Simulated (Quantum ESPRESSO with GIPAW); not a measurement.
# Off-centring in BaHfO3 seen by 137Ba: the anisotropy

In the cubic cell the series varies the shift of Hf along [001] from the centre of its octahedron, all other atoms held. GIPAW with PBEsol and plane-wave PAW files from pslibrary 1.0.0 recipes (Ba spn, Hf spn, O n), cutoffs 55 and 330 Ry, a 6×6×6 mesh in every shielding run (Quantum ESPRESSO with GIPAW, a patched development version), without spin-orbit coupling. The atoms are held where the series puts them. The cells were built for this series from an entry of the Crystallography Open Database, taken as a prototype, and need not be stable phases. σ∥ is along the axis of the site, [001].

One member of the series, BaHfO3 (P4mm) at 0.12 Å, as used in the shielding run:

```
Ba Hf O
1.0
     4.19134    0.00000    0.00000
     0.00000    4.19134    0.00000
     0.00000    0.00000    4.19134
Ba Hf O
1 1 3
Direct
  0.00000 0.00000 0.00000
  0.50000 0.50000 0.52863
  0.50000 0.50000 0.00000
  0.50000 0.00000 0.50000
  0.00000 0.50000 0.50000
```

```
shift d (Å)  d² (Å²)  mean bond at Ba (Å)  σ∥ − σ⊥ of Ba (ppm)
          0   0.0000               2.9637                 0.00
       0.03   0.0009               2.9637                 0.69
       0.06   0.0036               2.9637                 2.80
       0.09   0.0081               2.9637                 6.36
       0.12   0.0144               2.9637                11.06
       0.15   0.0225               2.9637                16.98
       0.18   0.0324               2.9637                23.92
       0.21   0.0441               2.9637                    ?
       0.24   0.0576               2.9637                40.36
```

**Task.** Fit σ∥ − σ⊥ of Ba against x, the square of the shift in Å²; judge whether a straight line is enough, and predict the withheld row (x = 0.0441 Å²).

1. The 8 known rows give Σx = 0.1395, Σy = 102.17, Σx² = 0.00516051 and Σxy = 3.703275.

2. Slope b = (nΣxy − ΣxΣy)/(nΣx² − (Σx)²) = 704.44 and intercept a = (Σy − bΣx)/n = 0.487652 ppm.

3. Residuals y − a − bx, in the order of the table: -0.49, -0.43, -0.22, +0.17, +0.43, +0.64, +0.61, -0.70 ppm; r.m.s. 0.50 ppm, R² = 0.999. They bend, and a quadratic term takes most of them away: y = 0.0043630484 + 789.0361 x − 1537.723 x², r.m.s. 0.029 ppm.

4. At x = 0.0441 Å², inside the fitted range, the line gives 31.55 ppm and the parabola 31.81 ppm.

5. The run gives 31.78 ppm. The line misses by -0.23 ppm, the parabola by +0.03 ppm; that is within twice the r.m.s. of the parabola. Verdict: a line is not enough; the parabola both fits and predicts better.

Between neighbouring rows of the full table the slope is +7.7 ppm for 0.01 Å² of d² at the low end and +6.4 at the high end. The cubic cell has a mirror across the shift, so a quantity of the moved atom, or a mean over an element, is even in d: hence the fit against d². At x = 0 the site is cubic and the anisotropy vanishes, which a free intercept need not respect. The tensors are without the macroscopic shape term.

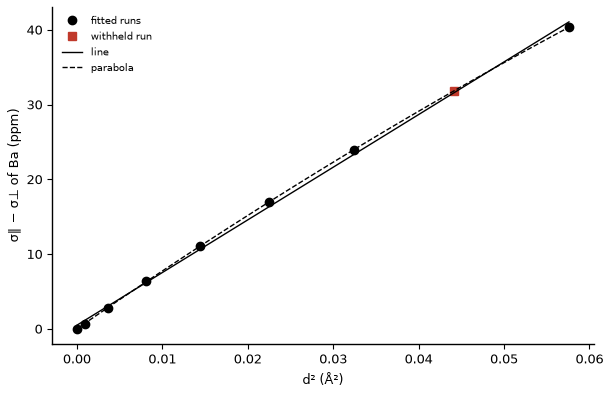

σ∥ − σ⊥ of Ba against d².

Measured cost of this study's runs, whether or not they are used above (PBEsol, BaHfO3, 5 atoms, k-mesh 6×6×6, cutoff 55 Ry), on shared hosts:

| program | run | hardware | runs | wall time |
| --- | --- | --- | --- | --- |
| Quantum ESPRESSO's pw.x | SCF | 4 MPI ranks of Arm Neoverse V1 | 12 | 30 to 96 s each |
| Quantum ESPRESSO's gipaw.x | NMR shieldings | 4 MPI ranks of Arm Neoverse V1 | 6 | 3.8 to 7.9 min each |
| Quantum ESPRESSO's pw.x | SCF | 4 MPI ranks of Arm Neoverse V2 | 6 | 30 to 79 s each |
| Quantum ESPRESSO's gipaw.x | NMR shieldings | 4 MPI ranks of Arm Neoverse V2 | 3 | 6.1 to 6.7 min each |

Each time is that of one step. Some steps read the files of earlier runs, which need not all be listed here.

[Logs are printed without paths, hosts, clocks, repeated set-up lines and the standing remarks that a program may print on its own settings, such as how far it seeks lower states.]

[Hosts, paths, dates, database ids (printed as entryN), source tags and the programs' standing remarks are cut or masked in the printed files.]

[This study's Quantum ESPRESSO runs used a patched development version (8.0dev).]
